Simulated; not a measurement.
# Infrared lines of GeS

GeS (space group Pnma, No. 62); a = 10.657 Å, b = 3.682 Å and c = 4.356 Å. Zone-centre modes computed with PBE+D3(BJ) by linear response, at the computed lattice constants. Each line is drawn with a width of 10 cm⁻¹, chosen for the plot; the lines are those of transverse modes, and the longitudinal ones of polar modes lie higher.

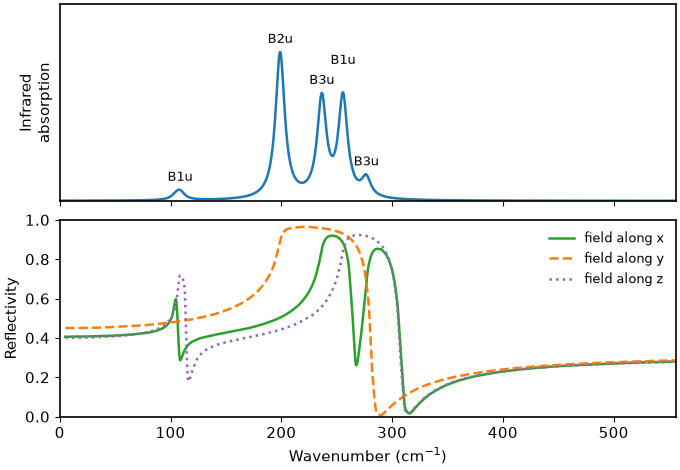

**At which wavenumber is the strongest infrared line?** 198.9 cm⁻¹.

**How many lines does the infrared spectrum show, counting those above 3 % of the strongest?** Five, although there are 21 optical modes at the zone centre.

With the field along x more than 80 % of the light is reflected from about 235 to 260 cm⁻¹ and from about 280 to 295 cm⁻¹: reststrahlen bands. The reflectivity treats each mode as an oscillator whose damping is assumed to be 2 % of its frequency.

Measured cost: 13 min on 8 threads of Arm Neoverse V2, shared host (DFPT phonons, PBE+D3(BJ), GeS, 8 atoms, k-mesh 6×12×12, cutoff 420 eV).
